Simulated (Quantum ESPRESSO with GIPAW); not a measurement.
# 17O shielding of SiO2 under strain

GIPAW runs (PBEsol, plane-wave PAW from pslibrary 1.0.0 recipes, cutoffs 55 and 330 Ry, one 6×6×6 mesh for all shielding runs; Quantum ESPRESSO with GIPAW, a patched development version; no spin-orbit coupling, no macroscopic shape term) on SiO2, space group I-42d before straining. The cell below is strained in the basal plane, with the c axis held, and the atoms are relaxed in pw.x at each strain, zero included.

```
CELL_PARAMETERS angstrom
-2.37405 2.37405 3.74400
2.37405 -2.37405 3.74400
2.37405 2.37405 -3.74400
ATOMIC_POSITIONS crystal
Si 0.75000 0.25000 0.50000
Si 0.00000 0.00000 0.00000
O 0.87500 0.00162 0.62662
O 0.75162 0.12500 0.12662
O 0.37500 0.24838 0.37338
O 0.99838 0.62500 0.87338
```

The cell is an entry of the Crystallography Open Database; it need not be the form that is stable at ambient conditions.

The bonds are those of O (atom 3; bridging Si-O-Si, 138°). One row is withheld.

| strain (%) | mean bond (Å) | σ_iso Si (ppm) | σ_iso O (ppm) | span O (ppm) |
| --- | --- | --- | --- | --- |
| -2 | 1.6212 | 417.49 | 201.19 | 73.0 |
| -1.5 | 1.6212 | 418.51 | 202.13 | 74.4 |
| -1 | 1.6213 | ? | ? | ? |
| 0 | 1.6212 | 421.73 | 204.80 | 78.5 |
| +0.5 | 1.6213 | 422.84 | 205.60 | 79.8 |
| +1 | 1.6213 | 423.98 | 206.40 | 81.1 |
| +2 | 1.6212 | 426.35 | 207.93 | 83.7 |

**Task.** Fit σ_iso of O against strain, judge whether a straight line is enough, and predict the withheld row at -1 %.

1. With n = 6: Σx = 0.000, Σy = 1228.05, Σx² = 11.5000, Σxy = 19.485.

2. Slope b = (nΣxy − ΣxΣy)/(nΣx² − (Σx)²) = 1.69 ppm per %, intercept a = (Σy − bΣx)/n = 204.67 ppm.

3. Residuals (run less line), in the order of the table: -0.10, -0.00, +0.13, +0.08, +0.03, -0.13 ppm. They bend in one sense; the largest is 2.0 % of the range of σ, so a line serves for most purposes and a parabola takes up the rest: σ = 204.78 + 1.683 x − 0.056 x², with residuals of 0.02 ppm or less.

4. At -1 % (inside the fitted range) the line gives 202.98 ppm and the parabola 203.04 ppm.

5. The run gives:

| strain (%) | mean bond (Å) | σ_iso Si (ppm) | σ_iso O (ppm) | span O (ppm) |
| --- | --- | --- | --- | --- |
| -1 | 1.6213 | 419.55 | 203.04 | 75.8 |

Prediction less run: the line misses by -0.06 ppm, the parabola hits it to the digits shown. By the parabola, a strain of +1 % changes σ of O by +1.63 ppm and one of −1 % by -1.74 ppm; the mean slope is +1.69 ppm per %. The shift moves the opposite way, scaled by the slope of a reference line. Over the table σ of Si goes from 417.49 to 426.35 ppm. Zero strain is the database's lattice with relaxed atoms, not this functional's rest cell, and neither cutoff nor mesh was tested for the slopes. The omitted shape term, common to all sites, changes with strain too. This build of gipaw.x prints that it is not audited and that its numbers are no references by themselves. The relaxations ran on cheaper settings and stop at small residual forces, which adds noise that small residuals can't be told from. 17O is quadrupolar, so a real line also moves with the field gradient, which is not computed here. pw.x warned of eigenvalues not converged in some cycles of these runs, which then met the threshold.

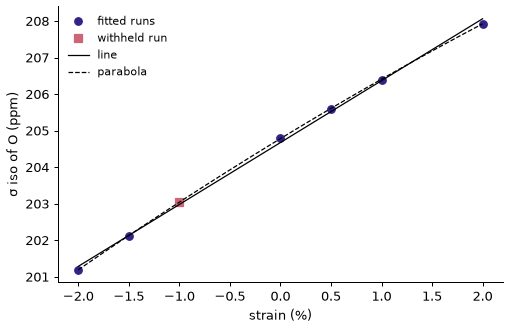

σ_iso of O against strain.

Wall times in the study that this comes from, which may hold more runs than are used here (PBEsol, SiO2, 6 atoms), all on 4 MPI ranks of Arm Neoverse V1, shared host:

| program | run | k-mesh | cutoff | runs | wall time |
| --- | --- | --- | --- | --- | --- |
| Quantum ESPRESSO's pw.x | SCF | 6×6×6 | 55 Ry | 8 | 55 s to 1.7 min each |
| Quantum ESPRESSO's pw.x | relaxation of atoms | 5×5×5 | 50 Ry | 1 | 69 s |
| Quantum ESPRESSO's gipaw.x | NMR shieldings | 6×6×6 | 55 Ry | 7 | 5.5 to 5.8 min each |
| Quantum ESPRESSO's pw.x | relaxation of atoms | 6×6×6 | 50 Ry | 6 | 3.2 to 4.5 min each |

Each time is that of one step. Some steps read the files of earlier runs, which need not all be listed here.

[Banner, clock, file and message-heading lines were taken out of the pw.x and gipaw.x logs.]

[Logs are printed without paths, hosts, clocks, repeated set-up lines and the standing remarks that a program may print on its own settings, such as how far it seeks lower states.]

[Hosts, paths, dates, database ids (printed as entryN), source tags and the programs' standing remarks are cut or masked in the printed files.]

[This study's Quantum ESPRESSO runs used a patched development version (8.0dev).]
